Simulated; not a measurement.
# Relaxation around Pt on the B site in BP

Pt on the B site in BP, a crystal with space group F4̄3m: charge state −1, in a supercell of 54 atoms. The atoms were relaxed with r²SCAN.

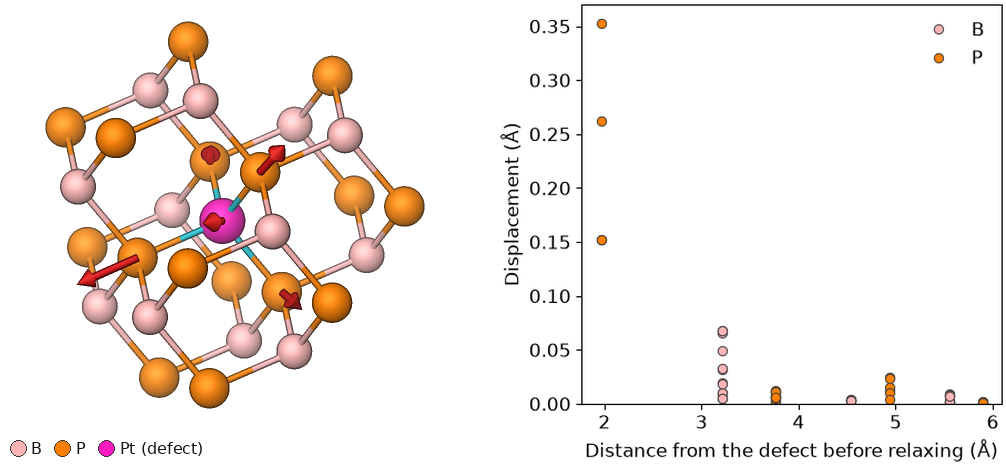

Left: the surroundings of the defect before relaxing, with arrows 4 times as long as the displacements. Right: how far each other atom moves.

The nearest neighbours of the Pt atom are four P. Their distance from it grows from 1.96 to 2.20 Å on average. Pt itself leaves the site's centre by 0.15 Å. The largest displacement of another atom is 0.35 Å; beyond 4.8 Å, half the shortest distance between a defect and its periodic image, no atom moves by more than 0.03 Å.

Run time: 3.9 min on 4 threads of Arm Neoverse V2, shared host (relaxation of atoms, r2SCAN, B26P27Pt, 54 atoms, charge -1, k-mesh 2×2×2, cutoff 500 eV).
